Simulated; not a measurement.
# Neighbours in GaAs, shell by shell

GaAs, cubic, space group F4̄3m (No. 216), with a = 5.745 Å. Cell and atoms were relaxed with PBE.

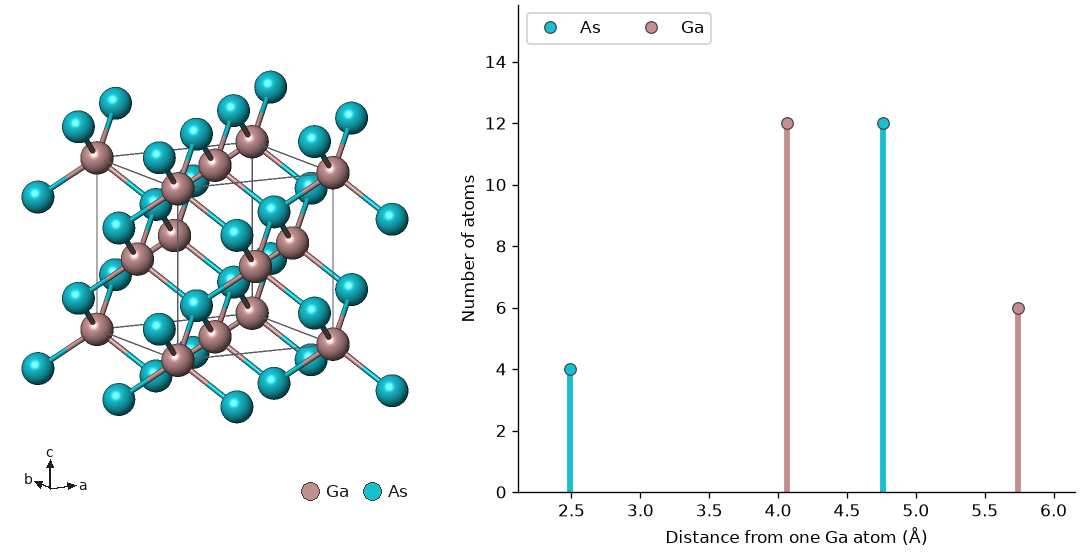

Counting outward from one Ga, the atoms come in shells: 4 As at 2.49 Å, 12 Ga at 4.06 Å, 12 As at 4.76 Å and 6 Ga at 5.74 Å. A pair distribution function has its peaks at these distances, each broadened by the atoms' motion. The nearest other Ga atoms lie 4.06 Å away, 1.63 times as far as the first shell.

| distance (Å) | element | atoms |
| --- | --- | --- |
| 2.488 | As | 4 |
| 4.062 | Ga | 12 |
| 4.763 | As | 12 |
| 5.745 | Ga | 6 |

The run (cell relaxation, PBE, GaAs, 2 atoms, k-mesh 9×9×9, cutoff 420 eV) took 3.6 s on 4 threads of Arm Neoverse V2, shared host.
